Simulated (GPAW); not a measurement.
# LiBr with and without local fields

LiBr in the cubic space group Fm3̄m; a = 5.501 Å. The response was computed with PBE in GPAW, with local fields in the random-phase approximation (RPA), on a mesh of 16 × 16 × 16 k-points, with Lorentzian lines of 0.20 eV full width, widened afterwards by a Gaussian of 0.30 eV to dampen the ripples of the k-mesh.

An outer field makes the electrons answer unevenly within the cell, and that unevenness acts back on them. Leaving it out gives the dashed curve.

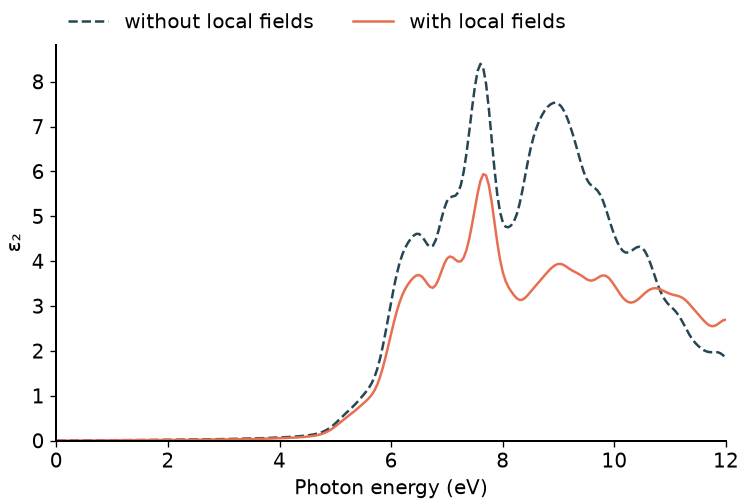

Local fields take the electrons' dielectric constant ε∞ from 3.71 to 3.12, a change of −15.9 %. Over the range shown they shrink the area under ε₂ by 27 %. The tallest peak of ε₂ stays near 7.6 eV while its height goes from 8.40 to 5.94.

Small bumps, above all near the onset, can be left over from the k-mesh. The attraction between electron and hole is left out; with a gap this wide it binds excitons that shape the first part of a measured spectrum. Since PBE tends to underestimate gaps, a measured spectrum probably starts at higher energy, and what the run absorbs below the true gap is an error of the functional.

Wall times in the study that this comes from, which may hold more runs than are used here (GPAW, PBE, LiBr, 2 atoms, cutoff 450 eV), all on 1 thread of Arm Neoverse V1, shared host:

| run | k-mesh | local-field cutoff | wall time |
| --- | --- | --- | --- |
| SCF | 7×7×7 | – | 3.3 s |
| states at fixed density | 16×16×16 | – | 61 s |
| dielectric function | 16×16×16 | 60 eV | 9.9 s |

Each time is that of one step. Some steps read the files of earlier runs, which need not all be listed here.
